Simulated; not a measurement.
# Run report: NaTl, geometry relaxation

The run: geometry relaxation of NaTl (4 atoms in the cell). Method and program: DFT r2SCAN, scalar-relativistic, plane waves, PAW, no spin polarisation.

The structure derives from an entry of the Crystallography Open Database. It belongs to a series of runs on one base structure; here: biaxial strain in the a-b plane, c and atoms relaxed: -3.0 %.

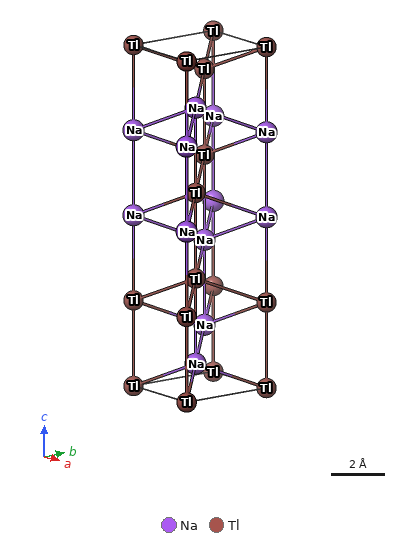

Figure 1. The input geometry (ball-and-stick view of the cell 3 times as large as that of the calculation, set on its symmetry axes, seen slightly off an axis). An atom can appear more than once, as a periodic image.

## The input
```yaml
crystal:
  lattice:
    - [0.0, 3.6336668614, 3.6336668614]
    - [3.6336668614, 0.0, 3.6336668614]
    - [3.7535404073, 3.7535404073, -0.1198735459]
  atoms:
    - { symbol: Na, position: [0.5003465187, 0.5003465187, 0.4989604438] }
    - { symbol: Na, position: [0.7496534813, 0.7496534813, 0.7510395562] }
    - { symbol: Tl, position: [-0.0005324852, -0.0005324852, 0.0015974556] }
    - { symbol: Tl, position: [0.2505324852, 0.2505324852, 0.2484025444] }
basis:
  ecutwfc: 500
kpoints:
  mp_grid: { grid: [12, 12, 12] }
hamiltonian:
  xc: r2scan
scf:
  occupations: { method: gaussian, width: 0.1 }
output:
  forces: true
  stress: true
  eigenvalues: true
relax:
  adjacent_minimum: "off"
  f_tol: 0.008
  max_steps: 40
  cell: { stress_tol: 0.015, fix: [a, b, gamma] }
```

Machine: 1 thread of Arm Neoverse V1, 24 GiB of memory available, shared host.

Launch command:
```bash
dft run input.yaml --threads 1 --pin off --max-ram 2560MiB --backend cpu --events-out ev --progress --plain --runs-dir out
```

## Log
```
Engine: dft, aarch64-unknown-linux-gnu
Pseudopotentials: kind: paw
Pseudopotential: Na, paw, valence charge 9, recommended cutoff 500 eV (meta_gga), Na.paw
Pseudopotential: Tl, paw, valence charge 13, recommended cutoff 500 eV (meta_gga), Tl.paw
Functional definition: r2SCAN
  parameter k0 = 0.174
  parameter k1 = 0.065
  parameter a1 = 4.9479
  exchange = r2scan_x(k0 = k0, k1 = k1, a1 = a1)
  correlation = r2scan_c
Crystal: 4 atoms, lattice volume = 100.703 Å³
Basis set: ecut = 500 eV, 2567 PW (Γ), exchange–correlation on 160×160×160 points (64 copies of the dense FFT grid, shifted against one another)
Bands: 27, of which v1, the nominal top of the filled ones, is band 22 counted from 1 (21 counted from 0)
Symmetry: 12 space group operations
Space group: R-3m (ITA 166), of the structure as read, at distance tolerance 4.7e-5 Å
k-points: 189 of 1728
Non-local potential: Na, projectors of the file, l = 0: 3, l = 1: 2, l = 2: 1
Non-local potential: Tl, projectors of the file, l = 0: 2, l = 1: 2, l = 2: 2, l = 3: 1
PAW form: soft (Blöchl's): semilocal exchange-correlation on the pseudo side does not see the compensation charge
PAW frozen core: Na, regenerated for the run's functional (the file was generated under x = pbe(κ = 0.804, μ = 0.2195149727645171), c = pbe(β = 0.06672455060314922))
PAW frozen core: Tl, regenerated for the run's functional (the file was generated under x = pbe(κ = 0.804, μ = 0.2195149727645171), c = pbe(β = 0.06672455060314922))
PAW one-centre angular grid: Na, 302 points (default); XC on 339 of its mesh's 2595 points in the sphere
PAW one-centre angular grid: Tl, 590 points (default); XC on 160 Gauss nodes
Initial density: superposition of atomic densities (neutral atoms: chi_scale 0, normalization atom), corrected by the library's trained network
Initial wavefunctions: pseudopotential atomic-orbital guess
Functional: x = r2scan, c = r2scan; τ floored in thin density (d = 2e-4 eV/Å³)
SCF iter   1: F=—  HF=-25895.023250 eV  |F-HF|=—  |Δ(HF+E_count)|=         —  Δρ=9.04e-3  dr2=6.17e-2  dr2_τ=2.26e-2  ethr=1.77e-3  ⟨swp⟩=5.9  Hψ=20901  notcnv=0
preconditioner: auto → Kerker (q_TF=auto, 2.377 Å⁻¹)  [metal: Δε(μ)=0.047 eV  Ē_g=13.297 eV  σ=0.100 eV  W_gap=0.26  n_scr=20 (ndim 8)  ℏωp=19.6 eV  f_vac=0.000  D(μ)=0.81/eV (n_scr^D=0)]
SCF iter   2: F=—  HF=-25895.034535 eV  |F-HF|=—  |Δ(HF+E_count)|=   1.13e-2  Δρ=3.85e-3  dr2=1.87e-2  dr2_τ=1.15e-3  ethr=1.40e-4  ⟨swp⟩=2.0  Hψ=10735  notcnv=0  defer=112
SCF iter   3: F=—  HF=-25895.033381 eV  |F-HF|=—  |Δ(HF+E_count)|=   1.15e-3  Δρ=1.23e-3  dr2=4.68e-3  dr2_τ=6.90e-5  ethr=4.24e-5  ⟨swp⟩=2.0  Hψ=7352  notcnv=0  defer=112
SCF iter   4: F=—  HF=-25895.033275 eV  |F-HF|=—  |Δ(HF+E_count)|=   1.07e-4  Δρ=5.00e-4  dr2=6.76e-4  dr2_τ=4.85e-6  ethr=1.06e-5  ⟨swp⟩=2.6  Hψ=6705  notcnv=0  defer=112
SCF iter   5: F=—  HF=-25895.033104 eV  |F-HF|=—  |Δ(HF+E_count)|=   1.71e-4  Δρ=1.17e-4  dr2=2.06e-5  dr2_τ=3.34e-7  ethr=1.54e-6  ⟨swp⟩=2.9  Hψ=7378  notcnv=0  defer=112
SCF iter   6: F=—  HF=-25895.033101 eV  |F-HF|=—  |Δ(HF+E_count)|=   2.96e-6  Δρ=5.32e-5  dr2=2.79e-6  dr2_τ=9.37e-8  ethr=4.68e-8  ⟨swp⟩=3.0  Hψ=9257  notcnv=0  defer=112
SCF iter   7: F=—  HF=-25895.033102 eV  |F-HF|=—  |Δ(HF+E_count)|=   1.74e-6  Δρ=1.58e-5  dr2=2.73e-7  dr2_τ=2.68e-8  ethr=6.35e-9  ⟨swp⟩=2.0  Hψ=7661  notcnv=0  defer=112
SCF iter   8: F=-25895.033102 eV  HF=-25895.033102 eV  |F-HF|=7.95e-9  |Δ(HF+E_count)|=   1.69e-7  Δρ=3.91e-6  dr2=2.20e-8  dr2_τ=1.02e-9  ethr=2.27e-10  ⟨swp⟩=7.3  Hψ=23007  notcnv=0
SCF 1 converged in 8 iterations: F = -25895.033102 eV  dr2 = 2.20e-8
  greatest PAW one-centre occupation: 1.000 electrons in one spin orbital (limit 2), on the Na atom at site 1 (counted from 0), in its partial waves of l = 0
relax step   1: F+E_penalty+E_count = -25895.03310247 eV  Δ(F+E_penalty+E_count) = +0.000e0 eV  max|allowed force component| = 1.398e-2 eV/Å  Δτ_max = 0.0000 Å  P = +1.216 GPa  Ω = 100.703 Å³  fix = [a, b, gamma]  reactions: a +1.883, b +1.883 GPa  (8 SCF iters, dr2 threshold 1.00e-7 eV, accepted)
Crystal: 4 atoms, lattice volume = 100.571 Å³
Initial density: handed on by an earlier stage of this run
Initial wavefunctions: those handed on with the density
iter 1 solved again at ethr=1.23e-7 eV; its pass at ethr=3.10e-3 eV (dr2=5.42e-5 eV) is discarded
SCF iter   1: F=—  HF=-25895.030129 eV  |F-HF|=—  |Δ(HF+E_count)|=         —  Δρ=2.44e-4  dr2=4.66e-5  dr2_τ=3.23e-3  ethr=1.23e-7  ⟨swp⟩=2.8  Hψ=25260  notcnv=0
preconditioner: auto → Kerker (q_TF=auto, 2.377 Å⁻¹)  [metal: Δε(μ)=0.021 eV  Ē_g=13.135 eV  σ=0.100 eV  W_gap=0.12  n_scr=20 (ndim 8)  ℏωp=19.6 eV  f_vac=0.000  D(μ)=0.80/eV (n_scr^D=0)]
SCF iter   2: F=—  HF=-25895.033307 eV  |F-HF|=—  |Δ(HF+E_count)|=   3.18e-3  Δρ=2.02e-4  dr2=3.17e-5  dr2_τ=8.28e-7  ethr=1.06e-7  ⟨swp⟩=3.0  Hψ=9566  notcnv=0
SCF iter   3: F=—  HF=-25895.033310 eV  |F-HF|=—  |Δ(HF+E_count)|=   3.13e-6  Δρ=1.44e-4  dr2=1.70e-5  dr2_τ=3.82e-7  ethr=7.20e-8  ⟨swp⟩=1.0  Hψ=5104  notcnv=0
SCF iter   4: F=—  HF=-25895.033311 eV  |F-HF|=—  |Δ(HF+E_count)|=   5.21e-7  Δρ=1.01e-4  dr2=5.96e-6  dr2_τ=2.01e-7  ethr=3.85e-8  ⟨swp⟩=1.7  Hψ=5292  notcnv=0
SCF iter   5: F=—  HF=-25895.033312 eV  |F-HF|=—  |Δ(HF+E_count)|=   1.34e-6  Δρ=2.35e-5  dr2=4.44e-7  dr2_τ=1.61e-8  ethr=1.35e-8  ⟨swp⟩=2.1  Hψ=7420  notcnv=0
SCF iter   6: F=—  HF=-25895.033313 eV  |F-HF|=—  |Δ(HF+E_count)|=   4.40e-7  Δρ=2.39e-5  dr2=1.09e-6  dr2_τ=4.14e-9  ethr=1.01e-9  ⟨swp⟩=2.0  Hψ=7761  notcnv=0
SCF iter   7: F=—  HF=-25895.033313 eV  |F-HF|=—  |Δ(HF+E_count)|=   8.39e-8  Δρ=1.82e-5  dr2=6.30e-7  dr2_τ=1.87e-9  ethr=1.01e-9  ⟨swp⟩=1.0  Hψ=5120  notcnv=0
SCF iter   8: F=—  HF=-25895.033313 eV  |F-HF|=—  |Δ(HF+E_count)|=   8.27e-8  Δρ=1.07e-5  dr2=2.22e-7  dr2_τ=6.52e-10  ethr=1.01e-9  ⟨swp⟩=2.0  Hψ=7205  notcnv=0
SCF iter   9: F=—  HF=-25895.033313 eV  |F-HF|=—  |Δ(HF+E_count)|=   2.75e-8  Δρ=4.57e-6  dr2=3.89e-8  dr2_τ=1.10e-10  ethr=5.04e-10  ⟨swp⟩=2.7  Hψ=7689  notcnv=0
SCF iter  10: F=-25895.033313 eV  HF=-25895.033313 eV  |F-HF|=1.82e-11  |Δ(HF+E_count)|=   4.42e-9  Δρ=2.82e-7  dr2=1.42e-10  dr2_τ=4.30e-12  ethr=7.99e-11  ⟨swp⟩=4.0  Hψ=16832  notcnv=0
SCF 2 converged in 10 iterations: F = -25895.033313 eV  dr2 = 1.42e-10
relax step   2: F+E_penalty+E_count = -25895.03331258 eV  Δ(F+E_penalty+E_count) = -2.101e-4 eV  max|allowed force component| = 1.754e-3 eV/Å  Δτ_max = 0.0062 Å  P = +1.254 GPa  Ω = 100.571 Å³  energy of the carried Pulay correction = +7.604e-6 eV  fix = [a, b, gamma]  reactions: a +1.888, b +1.888 GPa  (10 SCF iters, dr2 threshold 3.52e-8 eV, accepted)
Initial wavefunctions: pseudopotential atomic-orbital guess (no wavefunctions were taken with the density)
iter 1 solved again at ethr=8.53e-9 eV; its pass at ethr=3.10e-3 eV (dr2=3.75e-6 eV) is discarded
SCF iter   1: F=—  HF=-25895.033305 eV  |F-HF|=—  |Δ(HF+E_count)|=         —  Δρ=1.11e-6  dr2=2.66e-10  dr2_τ=1.10e-9  ethr=8.53e-9  ⟨swp⟩=3.8  Hψ=36163  notcnv=0
preconditioner: auto → Kerker (q_TF=auto, 2.377 Å⁻¹)  [metal: Δε(μ)=0.022 eV  Ē_g=13.135 eV  σ=0.100 eV  W_gap=0.12  n_scr=20 (ndim 8)  ℏωp=19.6 eV  f_vac=0.000  D(μ)=0.80/eV (n_scr^D=0)]
SCF iter   2: F=—  HF=-25895.033305 eV  |F-HF|=—  |Δ(HF+E_count)|=   1.73e-9  Δρ=6.17e-7  dr2=1.25e-10  dr2_τ=3.12e-11  ethr=1.00e-12  ⟨swp⟩=2.9  Hψ=11382  notcnv=0
SCF iter   3: F=—  HF=-25895.033305 eV  |F-HF|=—  |Δ(HF+E_count)|=  1.24e-10  Δρ=1.08e-7  dr2=2.29e-11  dr2_τ=1.38e-12  ethr=1.00e-12  ⟨swp⟩=1.0  Hψ=5103  notcnv=0
SCF iter   4: F=—  HF=-25895.033305 eV  |F-HF|=—  |Δ(HF+E_count)|=  3.64e-12  Δρ=6.11e-8  dr2=6.24e-12  dr2_τ=4.21e-13  ethr=1.00e-12  ⟨swp⟩=1.0  Hψ=5103  notcnv=0
SCF iter   5: F=-25895.033305 eV  HF=-25895.033305 eV  |F-HF|=3.64e-12  |Δ(HF+E_count)|=  1.09e-11  Δρ=1.76e-8  dr2=5.65e-13  dr2_τ=6.39e-14  ethr=1.00e-12  ⟨swp⟩=5.1  Hψ=19425  notcnv=0
SCF 3 converged in 5 iterations: F = -25895.033305 eV  dr2 = 5.65e-13
relax step   3: F+E_penalty+E_count = -25895.03330460 eV  Δ(F+E_penalty+E_count) = +7.977e-6 eV  max|allowed force component| = 1.757e-3 eV/Å  Δτ_max = 0.0000 Å  P = +1.254 GPa  Ω = 100.571 Å³  fix = [a, b, gamma]  reactions: a +1.888, b +1.888 GPa  stress off target by 1.45e-2 GPa on what of the cell is left free  SCF on the basis re-selected at this cell (its energy is not comparable with the rows above)  (5 SCF iters)
```

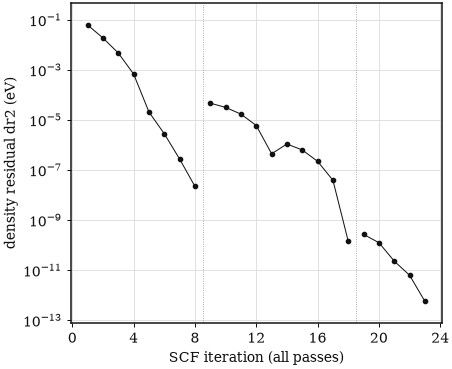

Figure 2. Convergence of the self-consistent field: density residual dr2 against the SCF iteration. The dotted lines part the SCF passes of the relaxation: geometry steps, rejected trials and re-solves on a re-selected basis. The passes take 8, 10 and 5 iterations.

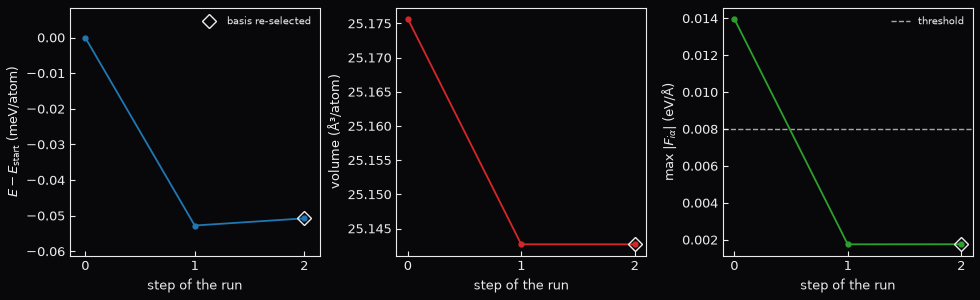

Figure 3. Progress of the relaxation, step by step (the first geometry is step 0 here and step 1 in the log). The energy falls by 0.1 meV per atom in 1 geometry step. Largest force component: 0.014 eV/Å at the start, 0.0018 eV/Å at the end. The pressure goes from 1.22 to 1.25 GPa. The largest moves relative to the cell, 0.006 Å, are those of Tl3 and Tl4. Largest moves by element: Tl 0.006 Å, Na 0.001 Å. Cell: a = b stay at 5.139 Å, c 13.210 → 13.193 Å (−0.1 %). Volume −0.1 %. Distances before and after: Na1–Tl4 3.300 → 3.291 Å, Tl3–Tl4 3.317 → 3.325 Å, Na1–Na2 3.293 → 3.286 Å. The space group stays R-3m (No. 166). A last SCF at the same geometry on a re-selected plane-wave basis shifts the energy by +0.0 meV per atom. (Atoms are counted from 1 in the order of the input.)

```
basis re-selected at this cell: Δ(F+E_penalty+E_count) = +7.977e-6 eV, ΔP = -0.000 GPa vs the last step (what re-selecting the basis moved, of the pressure what is left beyond the Pulay correction that the steps carried, after the strain that the cell walked since its last selection, with what the two solves' SCF thresholds leave and, on support functions, any second-order correction that the steps lacked; it is no measure of the basis error at this ecutwfc). This SCF's stress stands 1.45e-2 GPa from its target on what of the cell is left free (relax.cell.stress_tol is 1.50e-2 GPa) and its largest allowed force component is 1.76e-3 eV/Å (relax.f_tol is 8.00e-3 eV/Å): within both
SCF converged after 5 iterations
Free energy (F): -25895.033305 eV
Harris-Foulkes:  -25895.033305 eV  (|F-HF|=3.64e-12)
Internal energy: -25895.029319 eV  (E = F + TS)
E sigma→0 (E₀):  -25895.031312 eV
Entropy (-TS):   -0.003986 eV (-0.996 meV/atom)
Fermi energy:    8.138509 eV
--- Per-component energies (eV) ---
  E_band       = -459.186039
  E_kinetic    = 913.943104
  E_local      = -4331.780864  (includes V_loc(G=0)·N_el)
  E_nonlocal   = 865.302968
  E_hartree    = 1576.551749
  E_xc         = -509.618485
  E_vxc        = -423.811941  (∫ρ·V_xc dr)
  E_paw        = -20922.455941  (= ΣΔE_a)
  E_vpaw       = -670.426953  (= ΣTr[D̂ρ^β])
  E_aug_tail   = 0.000031  (compensation charges beyond the density's cutoff)
  E_vtau       = 34.484105  (kinetic-family band-sum trace: ∫τ·v_τ [+ j·A + Jᵃ·Aᵃ] dr)
  E_ewald      = -3488.998869
  E_core_change = 2.026987  (= ΣΔE_core)
  E_smearing   = -0.003986  (= −TS)
  E_closure    = 0.000000  (closes the sum)
  Σ components = -25895.033305   (vs F -25895.033305, Δ=0.00e0)
--- Forces (eV/Å), atoms counted from 1 ---
  atom   1  Na    -0.00175695    -0.00175695     0.00175695
  atom   2  Na     0.00175695     0.00175695    -0.00175695
  atom   3  Tl    -0.00107076    -0.00107076     0.00107076
  atom   4  Tl     0.00107076     0.00107076    -0.00107076
  max |Σ_I F_I| component: 1.15e-17 eV/Å
--- Stress (GPa, compression-positive) ---
        1.253991      -0.634234       0.634234
       -0.634234       1.253991       0.634234
        0.634234       0.634234       1.253991
  P = ⅓ Tr σ = 1.2540 GPa (12.540 kbar)
--- Band table (eV; the first three rows and the last of 189) ---
  k-point 0: bands = ["-47.6925", "-47.6833", "-18.1326", "-18.1326", "-18.1226", "-18.0899", "-18.0888", "-18.0888", "-4.3898", "-4.3898", "-4.3288", "-4.3288", "-4.2858", "-3.9553", "-3.8798", "-3.8798", "-3.8220", "-3.8220", "-1.4993", "5.4409", "8.8360", "8.9430", "8.9430", "9.5651", "10.0621", "10.0621", "11.0994"]
  k-point 1: bands = ["-47.6925", "-47.6834", "-18.1329", "-18.1329", "-18.1225", "-18.0901", "-18.0885", "-18.0885", "-4.3965", "-4.3965", "-4.3199", "-4.3199", "-4.2859", "-3.9589", "-3.8845", "-3.8845", "-3.8178", "-3.8178", "-1.4448", "5.2005", "8.3955", "8.7795", "8.7795", "10.0937", "10.2486", "10.2486", "11.4558"]
  k-point 2: bands = ["-47.6922", "-47.6837", "-18.1336", "-18.1336", "-18.1224", "-18.0906", "-18.0878", "-18.0878", "-4.4082", "-4.4082", "-4.3022", "-4.3022", "-4.2863", "-3.9686", "-3.8939", "-3.8939", "-3.8096", "-3.8096", "-1.2845", "4.5910", "7.9017", "8.4733", "8.4733", "10.5842", "10.5842", "10.8391", "12.3305"]
  k-point 188: bands = ["-47.6887", "-47.6871", "-18.1436", "-18.1342", "-18.1207", "-18.0991", "-18.0814", "-18.0792", "-4.4915", "-4.4070", "-4.2994", "-4.1447", "-4.1206", "-4.1147", "-4.0405", "-3.9683", "-3.7759", "-3.7162", "0.6149", "1.7038", "5.3242", "6.3899", "9.2422", "10.3038", "11.9444", "12.4136", "13.9755"]
--- Relaxed structure (2 steps of the walk, 2 accepted, 1 SCFs on fresh bases) ---
  F+E_penalty+E_count = -25895.03330460 eV   max|allowed force component| = 1.757e-3 eV/Å   (the final SCF, on the basis selected at the relaxed cell)
  cell:  # Å, volume = 100.5707 Å³
    - [-2.168404344971009e-19, 3.6336668614, 3.6336668614]
    - [3.6336668614, -6.505213034913027e-19, 3.6336668614]
    - [3.750207516921666, 3.750207516921666, -0.11654065552166613]
  atoms:
    - { symbol: Na, position: [0.500449384115327, 0.500449384115327, 0.4986518476540191] }
    - { symbol: Na, position: [0.749550615884673, 0.749550615884673, 0.7513481523459808] }
    - { symbol: Tl, position: [-0.001002200162692979, -0.0010022001626929786, 0.0030066004880789365] }
    - { symbol: Tl, position: [0.2510022001626929, 0.2510022001626929, 0.24699339951192112] }
```

## Trajectory as extended XYZ (Å, eV, eV/Å), 3 frames, from step=1 to step=3
```
4
Lattice="0.0000 3.6337 3.6337 3.6337 0.0000 3.6337 3.7535 3.7535 -0.1199" Properties=species:S:1:pos:R:3:forces:R:3 step=1 energy=-25895.03310 pressure_GPa=1.22
Na    3.6910    3.6910    3.5764   -0.0019  -0.0019   0.0019
Na    5.5430    5.5430    5.3580    0.0019   0.0019  -0.0019
Tl    0.0041    0.0041   -0.0041    0.0140   0.0140  -0.0140
Tl    1.8427    1.8427    1.7909   -0.0140  -0.0140   0.0140
4
Lattice="0.0000 3.6337 3.6337 3.6337 0.0000 3.6337 3.7502 3.7502 -0.1165" Properties=species:S:1:pos:R:3:forces:R:3 step=2 energy=-25895.03331 pressure_GPa=1.25
Na    3.6885    3.6885    3.5788   -0.0018  -0.0018   0.0018
Na    5.5413    5.5413    5.3597    0.0018   0.0018  -0.0018
Tl    0.0076    0.0076   -0.0076   -0.0011  -0.0011   0.0011
Tl    1.8383    1.8383    1.7953    0.0011   0.0011  -0.0011
4
Lattice="0.0000 3.6337 3.6337 3.6337 0.0000 3.6337 3.7502 3.7502 -0.1165" Properties=species:S:1:pos:R:3:forces:R:3 step=3 energy=-25895.03331 pressure_GPa=1.25
Na    3.6885    3.6885    3.5788   -0.0018  -0.0018   0.0018
Na    5.5413    5.5413    5.3597    0.0018   0.0018  -0.0018
Tl    0.0076    0.0076   -0.0076   -0.0011  -0.0011   0.0011
Tl    1.8383    1.8383    1.7953    0.0011   0.0011  -0.0011
```

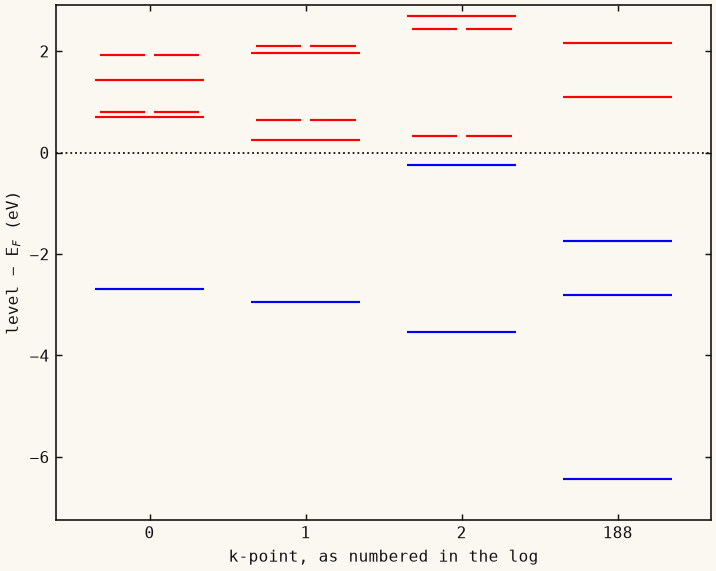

Figure 4. Kohn–Sham levels near the Fermi level (dotted) at the few k-points that the log prints; levels within 0.02 eV of each other stand side by side. The system is metallic on the full mesh.

## Results in brief

- outcome: converged
- space group (tolerance 0.01 Å): R-3m (166)
- electrons treated: 44
- free energy: −25895.0333 eV
- Fermi energy: 8.139 eV
- gap on the k-point mesh: none (metallic)
- pressure: 1.25 GPa
- final volume: 100.57 Å³
- largest force (length of the vector) at the end: 0.003 eV/Å
- final cell: a = 5.139 Å, b = 5.139 Å, c = 5.305 Å, α = 61.03°, β = 61.03°, γ = 60.00°
- wall time: 3.5 min
- peak memory: 0.95 GiB

## Notes

Spin–orbit coupling is left out, which matters for Tl.
